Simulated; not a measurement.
## EuCo2Ge2: which magnetic order is lowest

Does EuCo2Ge2 prefer parallel or opposed moments?

Main program and level: unnamed code; PBE with U = 6 eV on Eu f; plane-wave spin-polarised DFT, collinear, PAW, self-consistent single point; PAW set soft_1.

### 1. Set-up

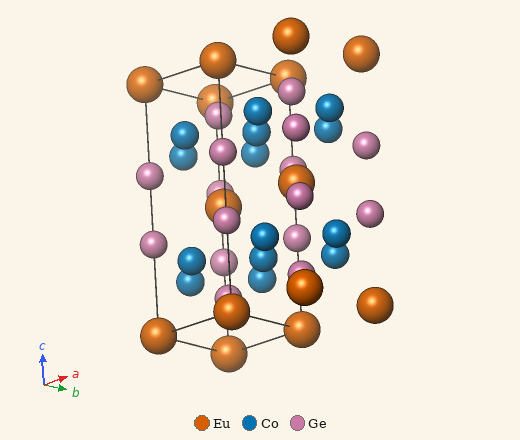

Start, viewed from a free direction; europium orange, cobalt blue, germanium pink. 2×1×1 cells are drawn. This picture shows the conventional cell, with its axes. Some periodic images of atoms are drawn too.

### 2. Order 1, typed as ferro +++

The first start has every moment pointing the same way.

input.yaml

```yaml
crystal:
  lattice:
    - [-2.02, 2.02, 5.235]
    - [2.02, -2.02, 5.235]
    - [2.02, 2.02, -5.235]
  atoms:
    - { symbol: Eu, position: [0.0, 0.0, 0.0], spin: 7.0 }
    - { symbol: Co, position: [0.75, 0.25, 0.5], spin: 2.0 }
    - { symbol: Co, position: [0.25, 0.75, 0.5], spin: 2.0 }
    - { symbol: Ge, position: [0.36384348, 0.36384348, 0.0] }
    - { symbol: Ge, position: [0.63615652, 0.63615652, 0.0] }
magnetization:
  spin_polarized: true
kpoints:
  mp_grid: { grid: [10, 10, 10] }
hamiltonian:
  xc: pbe
  hubbard:
    sites: [{ species: Eu, l: f, u_eff: 6.0 }]
    projectors: ortho-atomic
  pseudopotentials: { kind: paw, paw: { folder: soft_1 } }
scf:
  occupations: { method: fermi_dirac, width: 0.05 }
  lower_state_search: "off"
checkpoint:
  write: ground.run
  compress: false
  write_wavefunctions: false
  write_every: 100000
```

Launch:

```sh
$ dft run input.yaml --threads 4 --pin off --max-ram 8192MiB --backend cpu --events-out ev --progress --plain --runs-dir out
```

Numbers of over 12 decimals in the logs are rounded to 6 here.

What it wrote:

```text
basis.fft_grid_basis auto: the FFT boxes are laid along the combinations [[1, 0, 1], [0, 1, 1], [0, 0, 1]] of the cell's own vectors, 4.040, 4.040 and 5.964 Å long. The dense box has 30×30×40 points. Along the cell's own vectors, as sized, it would have 40×40×40, 1.78 times as many. Of the 16 symmetry operations that the crystal satisfies within crystal.symmetry.tolerance (time reversal apart; of a slab, those that k [...]
Engine: dft, aarch64-unknown-linux-gnu
Pseudopotentials: kind: paw
Pseudopotential: Eu, paw, valence charge 17, recommended cutoff 420 eV (normal), soft_1/Eu.paw
Pseudopotential: Co, paw, valence charge 17, recommended cutoff 420 eV (normal), soft_1/Co.paw
Pseudopotential: Ge, paw, valence charge 14, recommended cutoff 420 eV (normal), soft_1/Ge.paw
Functional definition: PBE
  parameter kappa = 0.804
  parameter beta = 0.066725
  exchange = pbe_x(kappa = kappa, mu = beta*pi^2/3)
  correlation = pbe_c(beta = beta)
Crystal: 5 atoms, lattice volume = 85.444 Å³
Basis set: ecut = 420 eV, 1677 PW (Γ), FFT grids on a1+a3, a2+a3, a3
Bands: 54, of which v1, the nominal top of the filled ones, is band 40 counted from 1 (39 counted from 0)
Symmetry: 16 space group operations
Space group: I4/mmm (ITA 139), of the structure as read, at distance tolerance 4.4e-5 Å
Magnetic group: BNS 139.531 (UNI 1191), of the structure as read, at distance tolerance 4.4e-5 Å
k-points: 102 of 1000
Non-local potential: Eu, projectors of the file, l = 0: 3, l = 1: 2, l = 2: 2, l = 3: 3
Non-local potential: Co, projectors of the file, l = 0: 3, l = 1: 2, l = 2: 3, l = 3: 1
Non-local potential: Ge, projectors of the file, l = 0: 2, l = 1: 2, l = 2: 3, l = 3: 1
PAW form: soft (Blöchl's): semilocal exchange-correlation on the pseudo side does not see the compensation charge
PAW one-centre angular grid: Eu, 590 points (default); XC on 64 Gauss nodes
PAW one-centre angular grid: Co, 590 points (default); XC on 64 Gauss nodes
PAW one-centre angular grid: Ge, 590 points (default); XC on 64 Gauss nodes
Initial density: superposition of atomic densities (chi_scale 0.1, normalization cell)
Starting moments: Σ|m| = 11 μB on 3 of 5 sites
Initial wavefunctions: pseudopotential atomic-orbital guess
Functional: x = pbe(κ = 0.804, μ = 0.219515), c = pbe(β = 0.066725)
SCF iter   1: F=—  HF=-27609.577677 eV  |F-HF|=—  |Δ(HF+E_count)|=         —  Δρ=2.02e-1 (↑1.95e-1 ↓2.02e-1)  dr2=1.73e1  dr2_m=2.70e1  M=8.721 μB ∫|m|=8.926 μB  β_m=0.30  ethr=3.10e-3  ⟨swp⟩=6.0  Hψ=36905  notcnv=0  defer=2
preconditioner: auto → Kerker (q_TF=auto, 2.693 Å⁻¹)  [metal: Δε(μ)=0.005 eV  Ē_g=15.900 eV  σ=0.050 eV  W_gap=0.03  n_scr=32 (ndim 8)  ℏωp=31.4 eV  f_vac=0.000  D(μ)=3.18/eV (n_scr^D=32)]
spin=Collinear: Kerker preconditioning applied to the charge; magnetization (m = ρ↑ − ρ↓) channel mixes plain (no charge-response kernel on spin).
SCF iter   2: F=—  HF=-27610.205355 eV  |F-HF|=—  |Δ(HF+E_count)|=   6.28e-1  Δρ=1.46e-1 (↑1.46e-1 ↓1.06e-1)  dr2=2.28e0  dr2_m=1.20e1  M=9.085 μB ∫|m|=9.393 μB  β_m=0.30  ethr=3.10e-3  ⟨swp⟩=3.3  Hψ=23801  notcnv=0  defer=981
SCF iter   3: F=—  HF=-27610.648852 eV  |F-HF|=—  |Δ(HF+E_count)|=   4.43e-1  Δρ=9.61e-2 (↑9.43e-2 ↓9.61e-2)  dr2=3.04e0  dr2_m=6.66e0  M=8.499 μB ∫|m|=8.810 μB  β_m=0.30  ethr=2.89e-3  ⟨swp⟩=2.7  Hψ=18038  notcnv=0  defer=1023
SCF iter   4: F=—  HF=-27610.667186 eV  |F-HF|=—  |Δ(HF+E_count)|=   1.83e-2  Δρ=6.32e-2 (↑5.90e-2 ↓6.32e-2)  dr2=2.72e-1  dr2_m=2.89e0  M=8.404 μB ∫|m|=8.745 μB  β_m=0.30  ethr=2.89e-3  ⟨swp⟩=3.0  Hψ=17705  notcnv=0  defer=1023
SCF iter   5: F=—  HF=-27610.979981 eV  |F-HF|=—  |Δ(HF+E_count)|=   3.13e-1  Δρ=6.19e-2 (↑6.19e-2 ↓4.59e-2)  dr2=2.57e-1  dr2_m=2.26e0  M=8.324 μB ∫|m|=8.676 μB  β_m=0.30  ethr=3.44e-4  ⟨swp⟩=3.2  Hψ=24067  notcnv=0  defer=1019
SCF iter   6: F=—  HF=-27610.964055 eV  |F-HF|=—  |Δ(HF+E_count)|=   1.59e-2  Δρ=4.12e-2 (↑4.12e-2 ↓3.35e-2)  dr2=1.67e-1  dr2_m=1.06e0  M=8.132 μB ∫|m|=8.488 μB  β_m=0.30  ethr=3.26e-4  ⟨swp⟩=3.8  Hψ=21521  notcnv=0  defer=1016
SCF iter   7: F=—  HF=-27611.024268 eV  |F-HF|=—  |Δ(HF+E_count)|=   6.02e-2  Δρ=3.31e-2 (↑2.75e-2 ↓3.31e-2)  dr2=4.50e-2  dr2_m=7.16e-1  M=7.928 μB ∫|m|=8.276 μB  β_m=0.30  ethr=2.12e-4  ⟨swp⟩=2.6  Hψ=15497  notcnv=0  defer=1013
SCF iter   8: F=—  HF=-27611.064034 eV  |F-HF|=—  |Δ(HF+E_count)|=   3.98e-2  Δρ=2.74e-2 (↑2.36e-2 ↓2.74e-2)  dr2=1.63e-2  dr2_m=5.07e-1  M=7.804 μB ∫|m|=8.146 μB  β_m=0.30  ethr=5.69e-5  ⟨swp⟩=2.3  Hψ=13362  notcnv=0  defer=974
SCF iter   9: F=—  HF=-27611.104598 eV  |F-HF|=—  |Δ(HF+E_count)|=   4.06e-2  Δρ=2.30e-2 (↑2.10e-2 ↓2.30e-2)  dr2=9.18e-3  dr2_m=3.77e-1  M=7.705 μB ∫|m|=8.030 μB  β_m=0.30  ethr=2.06e-5  ⟨swp⟩=2.2  Hψ=17476  notcnv=0  defer=974
SCF iter  10: F=—  HF=-27611.128660 eV  |F-HF|=—  |Δ(HF+E_count)|=   2.41e-2  Δρ=1.92e-2 (↑1.85e-2 ↓1.92e-2)  dr2=1.58e-3  dr2_m=2.78e-1  M=7.612 μB ∫|m|=7.919 μB  β_m=0.30  ethr=1.16e-5  ⟨swp⟩=2.2  Hψ=16476  notcnv=0  defer=967
[...]
spin-set hold released at iteration 12 (site moments contracting): the magnetisation degrees of freedom join the quasi-Newton model from the next iteration; the mixer history was flushed
[...]
SCF iter  15: F=—  HF=-27611.211759 eV  |F-HF|=—  |Δ(HF+E_count)|=   4.49e-3  Δρ=3.59e-3 (↑3.15e-3 ↓3.59e-3)  dr2=1.56e-2  dr2_m=4.03e-3  M=7.101 μB ∫|m|=7.222 μB  β_m=0.57  ethr=4.85e-7  ⟨swp⟩=3.6  Hψ=25701  notcnv=0  defer=966
SCF iter  16: F=—  HF=-27611.211846 eV  |F-HF|=—  |Δ(HF+E_count)|=   8.67e-5  Δρ=1.42e-3 (↑1.39e-3 ↓1.42e-3)  dr2=8.93e-4  dr2_m=1.28e-3  M=7.105 μB ∫|m|=7.218 μB  β_m=0.78  ethr=4.85e-7  ⟨swp⟩=2.1  Hψ=20688  notcnv=0  defer=968
SCF iter  17: F=—  HF=-27611.212835 eV  |F-HF|=—  |Δ(HF+E_count)|=   9.89e-4  Δρ=1.01e-3 (↑1.01e-3 ↓7.44e-4)  dr2=8.83e-4  dr2_m=3.67e-4  M=7.099 μB ∫|m|=7.205 μB  β_m=0.59  ethr=4.85e-7  ⟨swp⟩=2.7  Hψ=18443  notcnv=0  defer=968
SCF iter  18: F=—  HF=-27611.212537 eV  |F-HF|=—  |Δ(HF+E_count)|=   2.98e-4  Δρ=1.82e-4 (↑1.75e-4 ↓1.82e-4)  dr2=1.26e-5  dr2_m=2.33e-5  M=7.086 μB ∫|m|=7.194 μB  β_m=0.79  ethr=4.85e-7  ⟨swp⟩=2.1  Hψ=17374  notcnv=0  defer=968
SCF iter  19: F=—  HF=-27611.212587 eV  |F-HF|=—  |Δ(HF+E_count)|=   5.08e-5  Δρ=1.62e-4 (↑1.62e-4 ↓5.74e-5)  dr2=2.37e-5  dr2_m=5.60e-6  M=7.082 μB ∫|m|=7.192 μB  β_m=0.89  ethr=1.60e-8  ⟨swp⟩=2.0  Hψ=18273  notcnv=0  defer=968
SCF iter  20: F=—  HF=-27611.212593 eV  |F-HF|=—  |Δ(HF+E_count)|=   5.66e-6  Δρ=1.67e-5 (↑1.63e-5 ↓1.67e-5)  dr2=5.49e-7  dr2_m=3.05e-8  M=7.079 μB ∫|m|=7.191 μB  β_m=0.85  ethr=1.60e-8  ⟨swp⟩=2.0  Hψ=16106  notcnv=0  defer=968
SCF iter  21: F=—  HF=-27611.212593 eV  |F-HF|=—  |Δ(HF+E_count)|=   8.90e-8  Δρ=1.53e-5 (↑1.53e-5 ↓1.21e-5)  dr2=4.81e-7  dr2_m=7.47e-9  M=7.079 μB ∫|m|=7.191 μB  β_m=0.92  ethr=6.95e-10  ⟨swp⟩=2.0  Hψ=17221  notcnv=0  defer=968
SCF iter  22: F=—  HF=-27611.212593 eV  |F-HF|=—  |Δ(HF+E_count)|=   5.22e-9  Δρ=1.40e-5 (↑1.40e-5 ↓9.16e-6)  dr2=3.74e-7  dr2_m=5.17e-9  M=7.079 μB ∫|m|=7.191 μB  β_m=0.89  ethr=6.09e-10  ⟨swp⟩=2.0  Hψ=12088  notcnv=0  defer=968
SCF iter  23: F=—  HF=-27611.212593 eV  |F-HF|=—  |Δ(HF+E_count)|=   1.75e-8  Δρ=6.67e-6 (↑6.29e-6 ↓6.67e-6)  dr2=1.05e-7  dr2_m=4.00e-9  M=7.079 μB ∫|m|=7.191 μB  β_m=0.72  ethr=4.74e-10  ⟨swp⟩=2.1  Hψ=16040  notcnv=0  defer=968
SCF iter  24: F=-27611.212593 eV  HF=-27611.212593 eV  |F-HF|=3.92e-8  |Δ(HF+E_count)|=   1.21e-8  Δρ=4.21e-6 (↑3.33e-6 ↓4.21e-6)  dr2=4.07e-8  dr2_m=4.00e-10  M=7.079 μB ∫|m|=7.191 μB  ethr=1.27e-10  ⟨swp⟩=10.4  Hψ=37283  notcnv=0
SCF 1 converged in 24 iterations: F = -27611.212593 eV  dr2 = 4.07e-8
  greatest PAW one-centre occupation: 1.000 electrons in one spin orbital (limit 2), on the Co atom at site 2 (counted from 0), in its partial waves of l = 1
SCF converged after 24 iterations
Magnetization: 7.0790 μB (43.0395 up, 35.9605 down)
Absolute magnetization: 7.1957 μB (∫|ρ↑−ρ↓|, with the PAW one-centre terms)
Spin contamination: 0.0635 ħ² per cell (⟨S²⟩ above its minimum at these occupations)
Per-site moments (μB) at R_I (Å): [(6.887834, 1.316968), (-0.00805708, 0.967497), (-0.00805708, 0.967497), (-0.0071243, 0.967497), (-0.0071243, 0.967497)]
Free energy (F): -27611.212593 eV
Harris-Foulkes:  -27611.212593 eV  (|F-HF|=3.92e-8)
Internal energy: -27611.189829 eV  (E = F + TS)
E sigma→0 (E₀):  -27611.201211 eV
Entropy (-TS):   -0.022764 eV (-4.553 meV/atom)
Fermi energy:    13.892889 eV
--- Per-component energies (eV) ---
  E_band       = -739.333488
  E_kinetic    = 1071.907516
  E_local      = -12684.185790  (includes V_loc(G=0)·N_el)
  E_nonlocal   = 1989.346021
  E_hartree    = 5752.046353
  E_xc         = -476.594117
  E_vxc        = -541.834051  (∫ρ·V_xc dr)
  E_hubbard    = 0.280474  (on-site DFT+U / exact-exchange correction)
  E_vhub       = -20.230979  (the Hubbard potential's part of the band-sum identity)
  E_paw        = -13645.844444  (= ΣΔE_a)
  E_vpaw       = -2058.448809  (= ΣTr[D̂ρ^β])
  E_aug_tail   = -0.000021  (compensation charges beyond the density's cutoff)
  E_ewald      = -9618.145820
  E_smearing   = -0.022764  (= −TS)
  E_closure    = 0.000000  (closes the sum)
  Σ components = -27611.212593   (vs F -27611.212593, Δ=0.00e0)
Occupation matrices written to <dir>
```

Run time: 40 s. Hardware: 4 threads of Arm Neoverse V1, shared host; peak memory 1 GiB; 2.5 min of CPU time.

Site moment by atom:

```csv
atom,site moment (μB)
Eu1,6.89
Co2,-0.01
Co3,-0.01
Ge4,-0.01
Ge5,-0.01
```

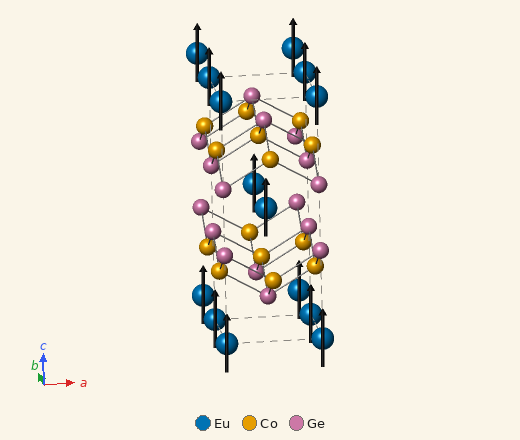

Site moment as arrows, the longest 6.89 μB. Up and down stand for the sign. Arrows give size and sign along the axis of quantisation, drawn up and down the page. 1×2×1 conventional cells are drawn. Some periodic images of atoms are drawn too.

The run ends ferromagnetic, with moments up to 6.89 μB; some typed moments fell under 0.15 μB.

### 3. Order 2, typed as antiferro q=(0,0,1/2) +−+−+−

Wavevectors q are in fractions of the reciprocal vectors of the first cell as typed.

Now an order with opposed moments, at the same cutoff and smearing.

This order needs a doubled cell of 10 atoms.

input.yaml, the sections that differ from step 2:

```yaml
crystal:
  lattice:
    - [-2.02, 2.02, 5.235]
    - [2.02, -2.02, 5.235]
    - [4.04, 4.04, -10.47]
  atoms:
    - { symbol: Eu, position: [0.0, 0.0, 0.0], spin: 7.0 }
    - { symbol: Eu, position: [0.0, 0.0, 0.5], spin: -7.0 }
    - { symbol: Co, position: [0.75, 0.25, 0.25], spin: 2.0 }
    - { symbol: Co, position: [0.75, 0.25, 0.75], spin: -2.0 }
    - { symbol: Co, position: [0.25, 0.75, 0.25], spin: 2.0 }
    - { symbol: Co, position: [0.25, 0.75, 0.75], spin: -2.0 }
    - { symbol: Ge, position: [0.36384348, 0.36384348, 0.0] }
    - { symbol: Ge, position: [0.36384348, 0.36384348, 0.5] }
    - { symbol: Ge, position: [0.63615652, 0.63615652, 0.0] }
    - { symbol: Ge, position: [0.63615652, 0.63615652, 0.5] }
kpoints:
  mp_grid: { grid: [10, 10, 5] }
# magnetization, hamiltonian, scf, checkpoint: as in step 2
```

What it wrote:

```text
[...]
Crystal: 10 atoms, lattice volume = 170.887 Å³
Basis set: ecut = 420 eV, 3355 PW (Γ), FFT grids on a1+a2+a3, a2, −a1+a2
Bands: 108, of which v1, the nominal top of the filled ones, is band 79 counted from 1 (78 counted from 0)
Symmetry: 4 space group operations
[...]
k-points: 93 of 500 (time reversal used)
[...]
Starting moments: Σ|m| = 22 μB on 6 of 10 sites
Starting magnetic order: antiferromagnet; a translation exchanges its spin sublattices: spin-degenerate at every k-point
[...]
SCF iter   1: F=—  HF=-55219.413549 eV  |F-HF|=—  |Δ(HF+E_count)|=         —  Δρ=1.96e-1 (↑1.96e-1 ↓1.96e-1)  dr2=3.17e1  dr2_m=5.30e1  M=0.000 μB ∫|m|=17.970 μB  β_m=0.30  ethr=3.10e-3  ⟨swp⟩=5.3  Hψ=33927  notcnv=0  defer=166
[...]
SCF iter  22: F=-55222.421424 eV  HF=-55222.421424 eV  |F-HF|=2.39e-8  |Δ(HF+E_count)|=   8.22e-8  Δρ=3.65e-6 (↑3.65e-6 ↓3.65e-6)  dr2=5.06e-8  dr2_m=9.29e-9  M=0.000 μB ∫|m|=14.263 μB  ethr=6.33e-11  ⟨swp⟩=11.6  Hψ=54733  notcnv=0
SCF 1 converged in 22 iterations: F = -55222.421424 eV  dr2 = 5.06e-8
[...]
SCF converged after 22 iterations
Magnetization: 0.0000 μB (79.0000 up, 79.0000 down)
Absolute magnetization: 14.3376 μB (∫|ρ↑−ρ↓|, with the PAW one-centre terms)
[...]
Per-site moments (μB) at R_I (Å): [(6.880630, 1.316968), (-6.880630, 1.316968), (-0.000169544, 0.967497), (0.000169544, 0.967497), (-0.000169544, 0.967497), (0.000169544, 0.967497), (-0.00090157, 0.967497), (0.00090157, 0.967497), (-0.00090157, 0.967497), (0.00090157, 0.967497)]
Free energy (F): -55222.421424 eV
[...]
Internal energy: -55222.376262 eV  (E = F + TS)
E sigma→0 (E₀):  -55222.398843 eV
Entropy (-TS):   -0.045162 eV (-4.516 meV/atom)
Fermi energy:    13.896091 eV
[...]
Occupation matrices written to <dir>
```

Run time: 2.6 min. Hardware: 4 threads; peak memory 2.6 GiB; 10 min of CPU time.

Site moment by atom:

```csv
atom,site moment (μB)
Eu1,6.88
Eu2,-6.88
Co3,0.00
Co4,0.00
Co5,0.00
Co6,0.00
Ge7,0.00
Ge8,0.00
Ge9,0.00
Ge10,0.00
```

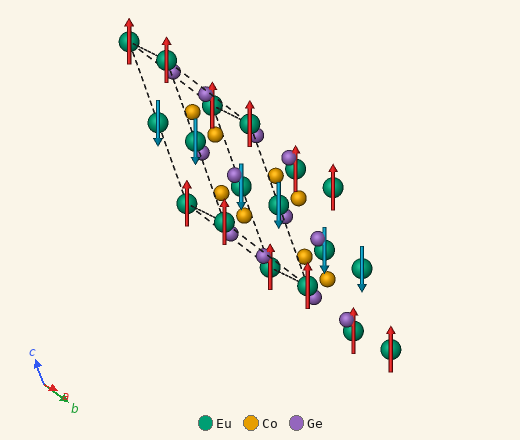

Site moment as arrows, the longest 6.88 μB. Up and down stand for the sign. Arrows give size and sign along the axis of quantisation, drawn up and down the page. The two directions have two colours. 1×2×1 cells are drawn. Some periodic images of atoms are drawn too.

The run ends antiferromagnetic, with moments up to 6.88 μB; some typed moments fell under 0.15 μB, 0.376 meV an atom above the first run in free energy.

### 4. Order 3, typed as antiferro q=(1/2,1/2,1/2) +−+−+−

A self-consistent run from these starting moments shows which magnetic state they lead to.

This order needs a doubled cell of 10 atoms.

This run holds the same structure in another cell (a 5.964 → 11.927 Å, b 5.964 → 10.470 Å, c 11.927 → 4.040 Å, α 140.4 → 90.0°, β 140.4 → 70.2°, γ 57.2 → 28.6°).

input.yaml, the sections that differ from step 3:

```yaml
crystal:
  lattice:
    - [-4.04, 4.04, 10.47]
    - [0.0, 0.0, 10.47]
    - [0.0, 4.04, 0.0]
  atoms:
    - { symbol: Eu, position: [0.0, 0.0, 0.0], spin: 7.0 }
    - { symbol: Eu, position: [0.5, 0.0, 0.0], spin: -7.0 }
    - { symbol: Co, position: [0.0, 0.25, 0.5], spin: 2.0 }
    - { symbol: Co, position: [0.5, 0.25, 0.5], spin: -2.0 }
    - { symbol: Co, position: [0.5, 0.75, 0.5], spin: 2.0 }
    - { symbol: Co, position: [0.0, 0.75, 0.5], spin: -2.0 }
    - { symbol: Ge, position: [0.0, 0.36384348, 0.0] }
    - { symbol: Ge, position: [0.5, 0.36384348, 0.0] }
    - { symbol: Ge, position: [0.0, 0.63615652, 0.0] }
    - { symbol: Ge, position: [0.5, 0.63615652, 0.0] }
kpoints:
  mp_grid: { grid: [5, 10, 10] }
# magnetization, hamiltonian, scf, checkpoint: as in step 3
```

What it wrote:

```text
[...]
Crystal: 10 atoms, lattice volume = 170.887 Å³
Basis set: ecut = 420 eV, 3339 PW (Γ), FFT grids on a1−a2−a3, a2, a3
Bands: 108, of which v1, the nominal top of the filled ones, is band 79 counted from 1 (78 counted from 0)
Symmetry: 8 space group operations
[...]
k-points: 63 of 500 (time reversal used)
[...]
Free energy (F): -55222.423889 eV
[...]
Internal energy: -55222.377908 eV  (E = F + TS)
E sigma→0 (E₀):  -55222.400898 eV
Entropy (-TS):   -0.045981 eV (-4.598 meV/atom)
Fermi energy:    13.894586 eV
[...]
Occupation matrices written to <dir>
[key lines of the parts left out:]
SCF converged after 24 iterations
Magnetization: 0.0000 μB (79.0000 up, 79.0000 down)
```

Run time: 2.1 min. Hardware: 4 threads; peak memory 1.9 GiB; 8.3 min of CPU time.

Site moment by atom:

```csv
atom,site moment (μB)
Eu1,6.88
Eu2,-6.88
Co3,0.00
Co4,0.00
Co5,0.00
Co6,0.00
Ge7,0.01
Ge8,-0.01
Ge9,0.01
Ge10,-0.01
```

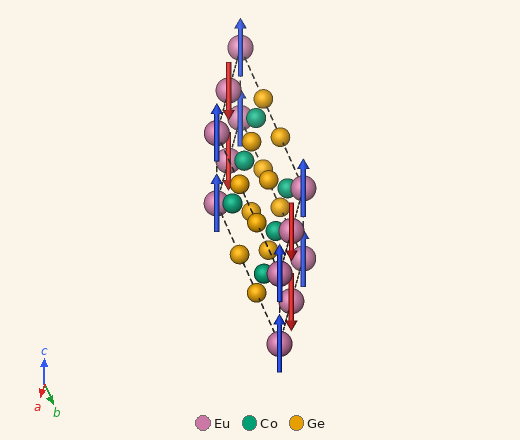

Site moment as arrows, the longest 6.88 μB. Up and down stand for the sign. Arrows give size and sign along the axis of quantisation, drawn up and down the page. The two directions have two colours. Some periodic images of atoms are drawn too.

The run ends antiferromagnetic, with moments up to 6.88 μB; some typed moments fell under 0.15 μB, 0.130 meV an atom above the first run in free energy.

(Part 1 of 2 ends here.)

[Logs and program files are shortened in this print: banners, set-up blocks, solver, clock and traceback lines can be left out without a mark of their own.]

[Logs are printed without paths, hosts, clocks, repeated set-up lines and the standing remarks that a program may print on its own settings, such as how far it seeks lower states.]

[Hosts, paths, dates, database ids (printed as entryN), source tags and the programs' standing remarks are cut or masked in the printed files.]

[Where a cell is said to come from a database of computed structures, the database is the Materials Project.]
